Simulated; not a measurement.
# Simulated XPS, UPS and emission spectra of MoSi2, part 2 of 3

Wanted: projected DOS of MoSi2, weighted into photoemission and X-ray emission spectra, at several levels of theory.

DFT, PBE, plane-wave PAW, default files, scalar-relativistic (the session's first sound run).

So far, pressure (GPa): step 2 (the base run) 2.24.

The database entry behind the starting cell is an old determination (1927), so it need not match the best structure at ambient conditions.

## Step 3: With spin–orbit coupling

This step: DFT, PBE, plane-wave PAW, default files, with spin-orbit coupling.

Spin–orbit coupling splits and shifts levels of heavy atoms, so the bands are solved again with spinors.

Input file input.yaml:

```yaml
crystal:
  lattice:
    - [-1.6, 1.6, 3.9305]
    - [1.6, -1.6, 3.9305]
    - [1.6, 1.6, -3.9305]
  atoms:
    - { symbol: Mo, position: [0.0, 0.0, 0.0] }
    - { symbol: Si, position: [0.667, 0.667, 0.0] }
    - { symbol: Si, position: [0.333, 0.333, 0.0] }
kpoints:
  mp_grid: { grid: [16, 16, 16] }
  band_path:
    path:
      - [[0.0, 0.0, 0.0], [0.0, 0.0, 0.5], [0.25, 0.25, 0.25], [0.0, 0.5, 0.0], [0.0, 0.0, 0.0], [0.5, 0.5, -0.5], [0.291427, 0.708573, -0.291427]]
      - [[-0.291427, 0.291427, 0.291427], [0.0, 0.0, 0.0]]
      - [[0.0, 0.0, 0.5], [-0.082854, 0.082854, 0.5]]
      - [[0.5, 0.5, -0.082854], [0.5, 0.5, -0.5]]
    npoints: 10
scf:
  occupations: { method: fermi_dirac, width: 0.05 }
  n_extra_bands: 20
hamiltonian:
  xc: pbe
  pseudopotentials: { kind: paw_fr }
output:
  forces: true
  stress: true
  dos:
    projected: true
    de: 0.05
    e_range: [-36, 12]
    nscf_kmesh: { grid: [28, 28, 28] }
    method: { smearing: { sigma: 0.08, scheme: gaussian } }
  fatbands: true
magnetization:
  noncollinear: true
  spin_orbit: true
```

Launch:

```console
dft run input.yaml --threads 2 --pin off --max-ram 4096MiB --backend cpu --events-out ev --progress --plain --runs-dir out
```

Numbers of over 12 decimals in the logs are rounded to 6 here.

The log of the run:

```text
basis.fft_grid_basis auto: the FFT boxes are laid along the combinations [[1, 0, 1], [0, 1, 1], [0, 0, 1]] of the cell's own vectors, 3.200, 3.200 and 4.535 Å long. The dense box has 24×24×32 points. Along the cell's own vectors, as sized, it would have 32×32×32, 1.78 times as many. Of the 16 symmetry operations that the crystal satisfies within crystal.symmetry.tolerance (time reversal apart; of a slab, those that k [...]
[...]
non-collinear run that drives no moment, with spin-orbit: no starting moment large enough to seed its density (crystal.atoms[].spin), no starting occupations that ask for one, no magnetisation constraint and no magnetic field, so the semilocal B_xc is pinned to zero
Crystal: 3 atoms, lattice volume = 40.248 Å³
Basis set: ecut = 420 eV, 769 PW (Γ), FFT grids on a1+a3, a2+a3, a3, exchange–correlation on 48×48×64 points (8 copies of the dense FFT grid, shifted against one another)
Bands: 42, of which v1, the nominal top of the filled ones, is band 22 counted from 1 (21 counted from 0)
Symmetry: 16 space group operations + 16 with time reversal
[...]
k-points: 349 of 4096
Projection manifold: j_resolved (fully-relativistic pseudo-atomic orbitals)
[...]
SCF iter   1: F=—  HF=-6231.510298 eV  |F-HF|=—  |Δ(HF+E_count)|=         —  Δρ=9.26e-2  dr2=5.31e0  dr2_m=0.00e0 (ungated)  ethr=3.10e-3  |M|=0.00e0 ∫|m|=0.00e0 μB  |m|>n=0.0e0 m-floor=0.0e0 τ_xc=0.0e0  β_m=0.30  ⟨swp⟩=5.5  Hψ=45265  notcnv=0  defer=1794
[...]
spin=Noncollinear: Kerker preconditioning applied to the charge; magnetization (m_x, m_y, m_z) channels mix plain (no charge-response kernel on spin).
SCF iter   2: F=—  HF=-6230.607488 eV  |F-HF|=—  |Δ(HF+E_count)|=   9.03e-1  Δρ=5.31e-2  dr2=1.44e0  dr2_m=0.00e0 (ungated)  ethr=3.10e-3  |M|=0.00e0 ∫|m|=0.00e0 μB  |m|>n=0.0e0 m-floor=0.0e0 τ_xc=0.0e0  β_m=0.47  ⟨swp⟩=2.8  Hψ=13095  notcnv=0  defer=4380
[...]
SCF iter   7: F=-6230.288372 eV  HF=-6230.288372 eV  |F-HF|=5.87e-9  |Δ(HF+E_count)|=   4.90e-7  Δρ=7.55e-6  dr2=1.85e-8  dr2_m=0.00e0 (ungated)  ethr=4.55e-10  |M|=0.00e0 ∫|m|=0.00e0 μB  |m|>n=0.0e0 m-floor=0.0e0 τ_xc=0.0e0  ⟨swp⟩=9.1  Hψ=41431  notcnv=0
SCF 1 converged in 7 iterations: F = -6230.288372 eV  dr2 = 1.85e-8
[...]
NSCF: frozen V_eff on 94 k-points
[...]
SCF converged after 7 iterations
Magnetization: |M| = 0.0000 μB,  M = (+0.0000, +0.0000, +0.0000) μB
Absolute magnetization: 0.0000 μB (∫|m|)
  site 0: m = (+0.0000, +0.0000, +0.0000) μB, |m| = 0.0000 μB  (R = 1.08 Å)
  site 1: m = (+0.0000, +0.0000, +0.0000) μB, |m| = 0.0000 μB  (R = 1.08 Å)
  site 2: m = (+0.0000, +0.0000, +0.0000) μB, |m| = 0.0000 μB  (R = 1.08 Å)
Free energy (F): -6230.288372 eV
[...]
Internal energy: -6230.286066 eV  (E = F + TS)
E sigma→0 (E₀):  -6230.287219 eV
Entropy (-TS):   -0.002307 eV (-0.769 meV/atom)
Fermi energy:    15.979856 eV
[...]
--- Forces (eV/Å), atoms counted from 1 ---
  atom   1  Mo     0.00000000     0.00000000     0.00000000
  atom   2  Si    -0.00000000    -0.00000000    -0.27921782
  atom   3  Si     0.00000000    -0.00000000     0.27921782
  max |Σ_I F_I| component: 5.55e-17 eV/Å
--- Stress (GPa, compression-positive) ---
        2.645094      -0.000000       0.000000
       -0.000000       2.645094       0.000000
        0.000000       0.000000       1.436840
  P = ⅓ Tr σ = 2.2423 GPa (22.423 kbar)
--- Band table (eV; the first three rows and the last of 349) ---
  k-point 0: bands = [... 18 lower, 13.3579, 13.3579, 16.3995, 16.3995, 19.0432, 19.0432, 19.0974, 19.0974, ... 16 higher]
  k-point 1: bands = [... 18 lower, 13.8033, 13.8033, 15.9503, 15.9503, 18.6774, 18.6774, 19.3221, 19.3221, ... 16 higher]
  k-point 2: bands = [... 18 lower, 14.3799, 14.3799, 14.9231, 14.9231, 18.2398, 18.2398, 19.3366, 19.3366, ... 16 higher]
  k-point 348: bands = [... 18 lower, 15.4104, 15.4104, 15.4370, 15.4370, 15.5070, 15.5070, 16.5365, 16.5365, ... 16 higher]
```

Wall time 5.4 min (2 threads of Arm Neoverse V2, shared host); peak memory 2.3 GiB.

Numbers from this step:

| Property | Result |
| --- | --- |
| free energy | -6230.2884 eV |
| energy at zero smearing | -6230.2872 eV |
| smearing term TS | 0.002307 eV |
| pressure | 2.242 GPa |
| share of occupied states in no projected shell | 0.0116 of the occupied states in the window |
| DOS at the Fermi level | 0.2399 states/eV/cell |

The electronic bands at the labelled points (eV, zero at the Fermi level; # counts the bands kept):

```csv
point,#11,#12,#13,#14,#15,#16,#17,#18
Γ,-2.62,-2.62,0.42,0.42,3.06,3.06,3.12,3.12
X,-3.06,-3.06,-1.14,-1.14,2.32,2.32,2.71,2.71
P,-2.09,-2.09,-2.02,-2.02,0.23,0.23,2.32,2.32
N,-2.50,-2.50,-0.51,-0.51,2.27,2.27,3.02,3.02
Γ,-2.62,-2.62,0.42,0.42,3.06,3.06,3.12,3.12
M,-0.57,-0.57,-0.55,-0.55,-0.48,-0.48,0.55,0.55
S,-2.32,-2.32,-0.42,-0.42,1.51,1.51,3.08,3.08
jump to S0,-2.32,-2.32,-0.42,-0.42,1.51,1.51,3.08,3.08
Γ,-2.62,-2.62,0.42,0.42,3.06,3.06,3.12,3.12
jump to X,-3.06,-3.06,-1.14,-1.14,2.32,2.32,2.71,2.71
R,-2.94,-2.94,-1.71,-1.71,1.78,1.78,1.95,1.95
jump to G,-2.94,-2.94,-1.71,-1.71,1.78,1.78,1.95,1.95
M,-0.57,-0.57,-0.55,-0.55,-0.48,-0.48,0.55,0.55
```

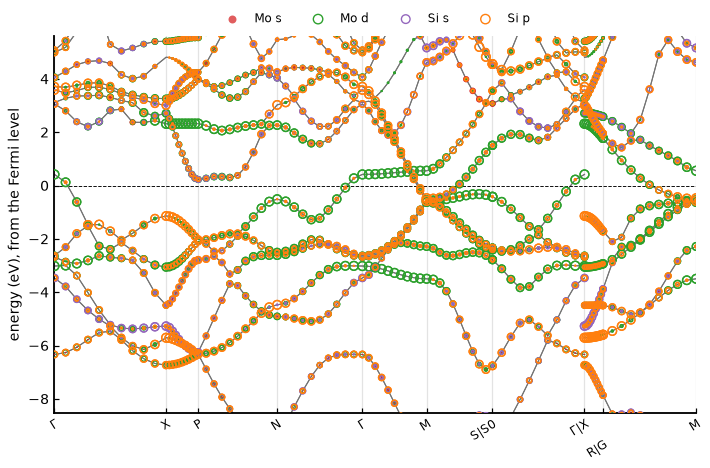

Electronic bands along the path; dots are coloured as in the legend, and their area grows with the weight.

Maxima picked by a test of local sharpness, so broad peaks and shoulders can be missing; peaks within 0.45 eV of a curve's cut are left out. Valence peaks, by row:

```csv
photon energy (eV),binding energy (eV),height (% of the maximum within 13 eV),main shell,its share (%)
21.2,2.35,100,Mo 4d,98.04
100,34.1,53.85,Mo 4p,98.19
100,8.7,31.26,Si 3s,50.52
100,5.6,40.1,Si 3p,74.29
100,2.3,100,Si 3p,57.18
1487,34.1,132.3,Mo 4p,99.81
1487,8.7,19.04,Si 3s,47.36
1487,2.35,100,Mo 4d,89.1
5415,34.1,421,Mo 4p,99.9
5415,8.85,34.5,Si 3s,66.89
5415,2.35,100,Mo 4d,81.67
8048,34.1,587.8,Mo 4p,99.91
8048,8.9,44.57,Si 3s,71.34
8048,2.35,100,Mo 4d,76.22
```

Spectra as before, but with a recipe of its own (widths, and in some runs the light), which changes peak heights and what is resolved: Gaussian 0.45 eV, Lorentzian 0.2 eV plus 0.08 times the binding energy, unpolarised light, analyser at 45°, Fermi edge at 300 K; some photon energies differ too.

The two runs compared:

```csv
quantity,this run,base run,difference
DOS at the Fermi level (states/eV/cell),0.2399,0.2584,-0.0185
```

## Step 4: With PBEsol

This step: DFT, PBEsol, plane-wave PAW, default files, scalar-relativistic.

The run is repeated with PBEsol on the same cell, to see how much the levels hang on the functional.

Changes to input.yaml since step 3:

```diff
@@ -20,6 +20,6 @@
   occupations: { method: fermi_dirac, width: 0.05 }
-  n_extra_bands: 20
+  n_extra_bands: 10
 hamiltonian:
-  xc: pbe
-  pseudopotentials: { kind: paw_fr }
+  xc: pbesol
+  pseudopotentials: { kind: paw }
 output:
@@ -32,6 +32,2 @@
     nscf_kmesh: { grid: [28, 28, 28] }
-    method: { smearing: { sigma: 0.08, scheme: gaussian } }
   fatbands: true
-magnetization:
-  noncollinear: true
-  spin_orbit: true
```

The log of the run:

```text
[...]
Crystal: 3 atoms, lattice volume = 40.248 Å³
Basis set: ecut = 420 eV, 769 PW (Γ), FFT grids on a1+a3, a2+a3, a3, exchange–correlation on 48×48×64 points (8 copies of the dense FFT grid, shifted against one another)
Bands: 21, of which v1, the nominal top of the filled ones, is band 11 counted from 1 (10 counted from 0)
Symmetry: 16 space group operations
[...]
k-points: 349 of 4096
[...]
SCF iter   1: F=—  HF=-6142.260364 eV  |F-HF|=—  |Δ(HF+E_count)|=         —  Δρ=5.53e-3  dr2=8.88e-3  ethr=1.77e-3  ⟨swp⟩=5.2  Hψ=38719  notcnv=0  defer=11
[...]
SCF iter   6: F=-6142.257915 eV  HF=-6142.257915 eV  |F-HF|=1.32e-9  |Δ(HF+E_count)|=   8.72e-9  Δρ=2.00e-6  dr2=2.11e-9  ethr=2.33e-10  ⟨swp⟩=6.1  Hψ=32051  notcnv=0
SCF 1 converged in 6 iterations: F = -6142.257915 eV  dr2 = 2.11e-9
[...]
SCF converged after 6 iterations
Free energy (F): -6142.257915 eV
[...]
Internal energy: -6142.255591 eV  (E = F + TS)
E sigma→0 (E₀):  -6142.256753 eV
Entropy (-TS):   -0.002324 eV (-0.775 meV/atom)
Fermi energy:    15.879664 eV
[...]
--- Forces (eV/Å), atoms counted from 1 ---
  atom   1  Mo     0.00000000     0.00000000     0.00000000
  atom   2  Si    -0.00000000    -0.00000000    -0.32803615
  atom   3  Si     0.00000000     0.00000000     0.32803615
  max |Σ_I F_I| component: 3.47e-17 eV/Å
--- Stress (GPa, compression-positive) ---
       -2.310666       0.000000       0.000000
        0.000000      -2.310666       0.000000
        0.000000       0.000000      -3.591664
  P = ⅓ Tr σ = -2.7377 GPa (-27.377 kbar)
--- Band table (eV; the first three rows and the last of 349) ---
  k-point 0: bands = [... 7 lower, 12.8358, 13.2338, 13.2338, 16.3070, 18.9702, 18.9760, 19.5273, 19.5273, ... 6 higher]
  k-point 1: bands = [... 7 lower, 12.8718, 12.9196, 13.7121, 15.8573, 18.5960, 19.2155, 19.3279, 19.5802, ... 6 higher]
  k-point 2: bands = [... 7 lower, 12.1958, 12.9841, 14.2921, 14.8263, 18.1544, 19.2527, 19.5126, 19.6927, ... 6 higher]
  k-point 348: bands = [... 7 lower, 13.5863, 15.3008, 15.3008, 15.3740, 15.3740, 16.4415, 20.5091, 21.0396, ... 6 higher]
```

Run time: 25 s. Hardware: 2 threads; peak memory 0.84 GiB; 50 s of CPU time.

This step gave:

| Item | Value |
| --- | --- |
| free energy | -6142.2579 eV |
| energy at zero smearing | -6142.2568 eV |
| smearing term TS | 0.002324 eV |
| Fermi energy | 15.88 eV |
| pressure | -2.738 GPa |
| share of occupied states in no projected shell | 0.0105 of the occupied states in the window |
| DOS at the Fermi level | 0.2623 states/eV/cell |

Electronic bands along the path, in eV, zero at the Fermi level; # counts the bands kept:

```csv
point,#4,#5,#6,#7,#8,#9,#10,#11
Γ,-3.04,-2.65,-2.65,0.43,3.09,3.10,3.65,3.65
X,-5.25,-4.49,-3.06,-1.14,2.31,2.71,3.02,3.26
P,-6.24,-2.77,-2.05,-2.05,0.23,2.31,4.00,4.00
N,-4.46,-2.62,-2.50,-0.51,2.26,3.04,4.04,4.26
Γ,-3.04,-2.65,-2.65,0.43,3.09,3.10,3.65,3.65
M,-2.29,-0.58,-0.58,-0.51,-0.51,0.56,4.63,5.16
S,-2.79,-2.40,-2.32,-0.42,1.50,3.06,3.57,4.52
jump to S0,-2.79,-2.40,-2.32,-0.42,1.50,3.06,3.57,4.52
Γ,-3.04,-2.65,-2.65,0.43,3.09,3.10,3.65,3.65
jump to X,-5.25,-4.49,-3.06,-1.14,2.31,2.71,3.02,3.26
R,-4.50,-3.87,-2.94,-1.71,1.77,1.96,2.58,4.71
jump to G,-4.50,-3.87,-2.94,-1.71,1.77,1.96,2.58,4.71
M,-2.29,-0.58,-0.58,-0.51,-0.51,0.56,4.63,5.16
```

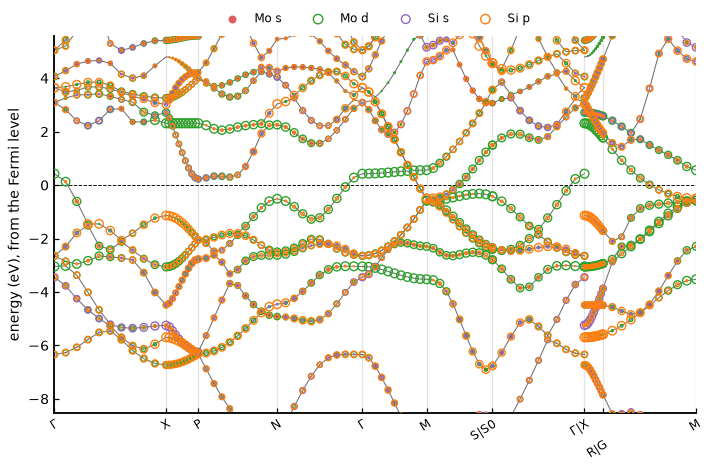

Electronic bands along the path; dots are coloured as in the legend, and their area grows with the weight.

The DOS has structure finer than the step of the table below, so its rows give means over 2.5 eV, whole bins alone (the curve runs from -36.0 to 9.32 eV). Peaks (eV: height): total -34.77: 30.2, -2.17: 4.64; Mo 4d -2.17: 2.63, 2.23: 1.75; Si 3p -34.77: 0.502, -6.08: 0.937, -2.17: 1.70, 7.22: 0.806; Si 3s -8.97: 0.570, -8.57: 0.485, 2.23: 0.471, 3.42: 0.308; Mo 5s -3.67: 0.0845, 3.33: 0.252, 4.12: 0.233, 8.53: 0.177.

* holds the states left over by the projection beside any projected weight of its own. DOS against E, zero at the Fermi level; means over each step; values in states/eV/cell:

```csv
E (eV),total,Mo 4d,Si 3p,Si 3s,Mo 5s,Mo 5p*,Mo 4p
-15.0,0,0,0,0,0,0,0
-12.5,0.263,0.00655,0.0573,0.135,0.0602,0.00372,0
-10.0,0.674,0.0988,0.206,0.322,0.0354,0.0128,0
-7.5,0.681,0.168,0.253,0.230,0.0194,0.00998,0
-5.0,1.09,0.330,0.596,0.105,0.0380,0.0206,0
-2.5,2.51,1.38,0.901,0.127,0.0312,0.0745,0
0.0,0.720,0.489,0.154,0.0508,0.00305,0.0228,0
2.5,1.91,0.881,0.511,0.278,0.0851,0.150,0
5.0,1.77,0.364,0.707,0.187,0.136,0.378,0
7.5,1.48,0.151,0.646,0.0795,0.0918,0.513,0
```

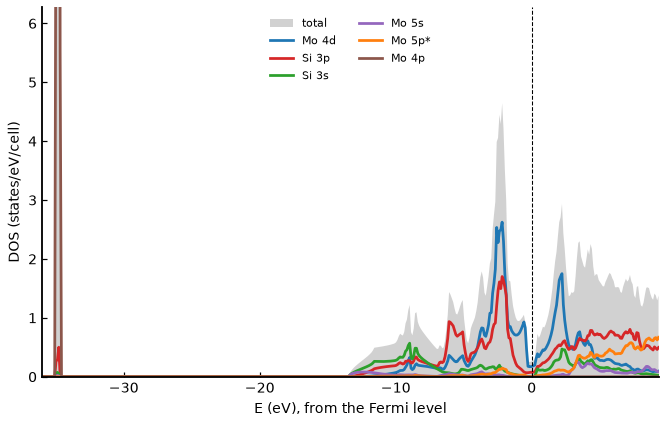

DOS, plotted against E. The peaks of deep states run off the scale.

Maxima picked by a test of local sharpness, so broad peaks and shoulders can be missing; peaks within 0.45 eV of a curve's cut are left out. Valence peaks, by row:

```csv
photon energy (eV),binding energy (eV),height (% of the maximum within 13 eV),main shell,its share (%)
21.2,9,12.29,Mo 4d,86.73
21.2,8.5,9.953,Mo 4d,83.85
21.2,6,15,Mo 4d,89.6
21.2,5.15,15.12,Mo 4d,90.39
21.2,3.6,34.04,Mo 4d,95.83
21.2,2.2,100,Mo 4d,97.02
21.2,0.6,34.2,Mo 4d,99.31
150,34.8,537.9,Mo 4p,97.77
150,9.05,34.22,Si 3s,60.4
150,8.5,32.51,Si 3s,57.06
150,6,35.55,Si 3p,72.44
150,5.15,33.24,Si 3p,64.22
150,3.7,42.11,Si 3p,43.43
150,2.2,100,Mo 4d,47.46
900,34.8,1789,Mo 4p,99.82
900,9,22.95,Si 3s,50.79
900,8.5,19.98,Si 3s,52.87
900,6,18.21,Mo 4d,67.9
900,5.15,18.84,Mo 4d,66.69
900,3.65,37.45,Mo 4d,79.95
900,2.25,100,Mo 4d,89.24
900,0.6,32.05,Mo 4d,97.47
1487,34.8,2845,Mo 4p,99.88
1487,9.05,27.15,Si 3s,59.07
1487,8.5,23.71,Si 3s,60.73
1487,6,18.24,Mo 4d,67.65
1487,5.15,19.36,Mo 4d,64.77
1487,3.65,38.78,Mo 4d,77.06
1487,2.25,100,Mo 4d,89.07
1487,0.6,32.03,Mo 4d,97.34
5950,34.8,10419,Mo 4p,99.92
5950,11.45,35.87,Si 3s,79.15
5950,9.05,67.42,Si 3s,81.91
5950,8.5,60.32,Si 3s,82.18
5950,6.05,25.05,Mo 4d,41.05
5950,5.1,28.84,Si 3s,46.62
5950,3.7,54.05,Mo 4d,45.5
5950,2.35,100,Mo 4d,73.36
5950,0.65,28.28,Mo 4d,91.95
```

Spectra as before, but with a recipe of its own (widths, and in some runs the light), which changes peak heights and what is resolved: Gaussian 0.1 eV, Lorentzian 0.1 eV plus 0 times the binding energy, linear light, analyser at 0°, Fermi edge at 300 K; some photon energies differ too.

Side by side:

```csv
quantity,this run,base run,difference
DOS at the Fermi level (states/eV/cell),0.2623,0.2584,0.00390
```

(Continued in part 3 of 3.)

[Logs are printed without paths, hosts, clocks, repeated set-up lines and the standing remarks that a program may print on its own settings, such as how far it seeks lower states.]

[Hosts, paths, dates, database ids (printed as entryN), source tags and the programs' standing remarks are cut or masked in the printed files.]

[Maps of the electrostatic potential energy from the program leave out the sawtooth potential of an applied field or a dipole correction, so their vacuum need not be flat; work functions include it.]

[Peak lists hold at most the 14 tallest peaks of each spectrum; further lines can be left out.]
